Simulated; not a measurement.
# Si on the Li site in Li₂Si₂O₅: how the atoms around it move

Si on the Li site in Li₂Si₂O₅, a crystal with space group Ccc2: charge state +1, in a supercell of 72 atoms. The atoms were relaxed with LDA.

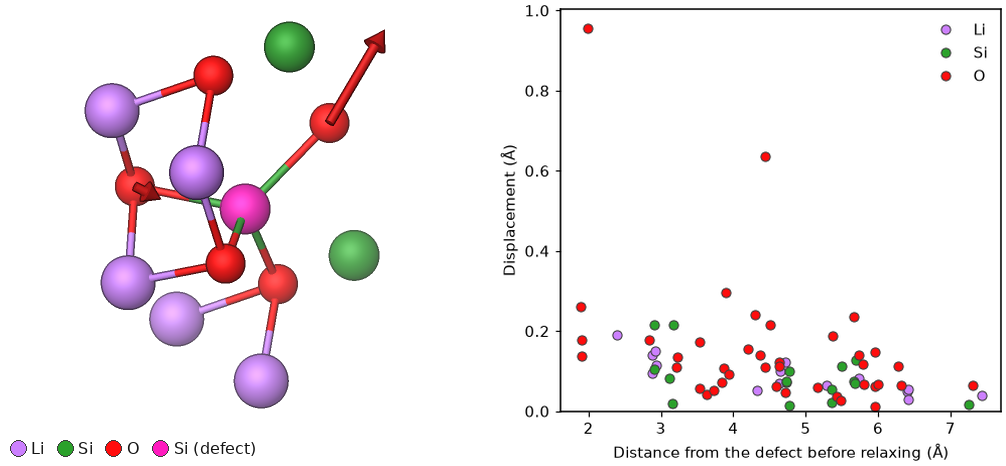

Left: the surroundings of the defect before relaxing, with arrows 2 times as long as the displacements. Right: how far each other atom moves.

The nearest neighbours of the Si atom are four O. Some of them move toward it and others away: O from 1.89–1.99 Å to 1.79–2.81 Å. Two Li, one O and one Si from farther out come as near as that, 2.60–2.89 Å away. Si itself leaves the site's centre by 0.13 Å. The largest displacement of another atom is 0.96 Å; beyond 3.9 Å, half the shortest distance between a defect and its periodic image, no atom moves by more than 0.64 Å.

Measured cost: 3 min on 2 threads of Arm Neoverse V2, shared host (relaxation of atoms, LDA, Li15Si17O40, 72 atoms, charge +1, k-mesh 1×1×1, cutoff 420 eV).
